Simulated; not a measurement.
The input:

```
crystal:
  lattice:
    - [3.8612757307, 0.0, 0.0]
    - [0.0, 3.8612757307, 0.0]
    - [0.0, 0.0, 5.4466531078]
  atoms:
    - { symbol: Al, position: [0.5, 0.5, 0.5] }
    - { symbol: Ga, position: [0.0, 0.0, 0.0] }
    - { symbol: P, position: [0.0, 0.5, 0.2497227539] }
    - { symbol: P, position: [0.5, 0.0, 0.7502772461] }
kpoints:
  mp_grid: { grid: [8, 8, 6] }
  band_path:
    path:
      - [0.0, 0.0, 0.0]
      - [0.0, 0.5, 0.0]
      - [0.5, 0.5, 0.0]
      - [0.0, 0.0, 0.5]
      - [0.0, 0.5, 0.5]
      - [0.5, 0.5, 0.5]
    npoints: 1
hamiltonian:
  xc: pbesol
scf:
  occupations: { method: fermi_dirac, width: 0.03 }
  n_extra_bands: 5
output:
  forces: true
  stress: true
  eigenvalues: true
```

Command:
```bash
dft run input.yaml --threads 2 --pin off --max-ram 20275MiB --backend cpu --events-out ev --progress --plain --runs-dir out
```

Predict the main features of the density of states.

There is a gap; over the k points computed it is 1.48 eV. The upper group of valence states starts about 6.6 eV under the valence-band top, with a gap beneath it; it holds about 12 electrons a cell.

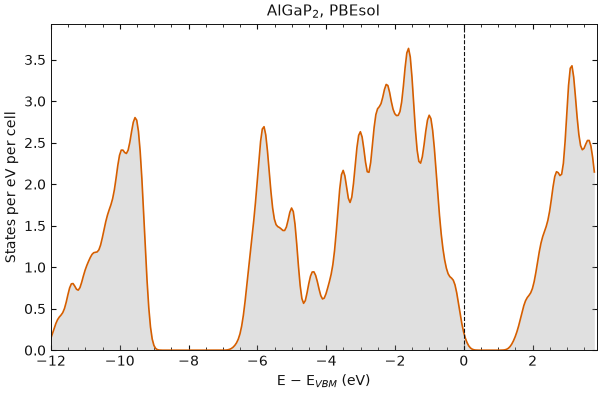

Density of states. Energies are counted from the top of the valence band. The curve is built from the levels of the k mesh with Gaussians 0.3 eV wide, which also blur the band edges.

The PBEsol single point behind this (4 atoms in its input) took 3.8 s on 2 threads of AMD EPYC 7R13 (Zen 3), with a peak memory of 0.44 GiB. The host was shared with other jobs. The program was a development build.
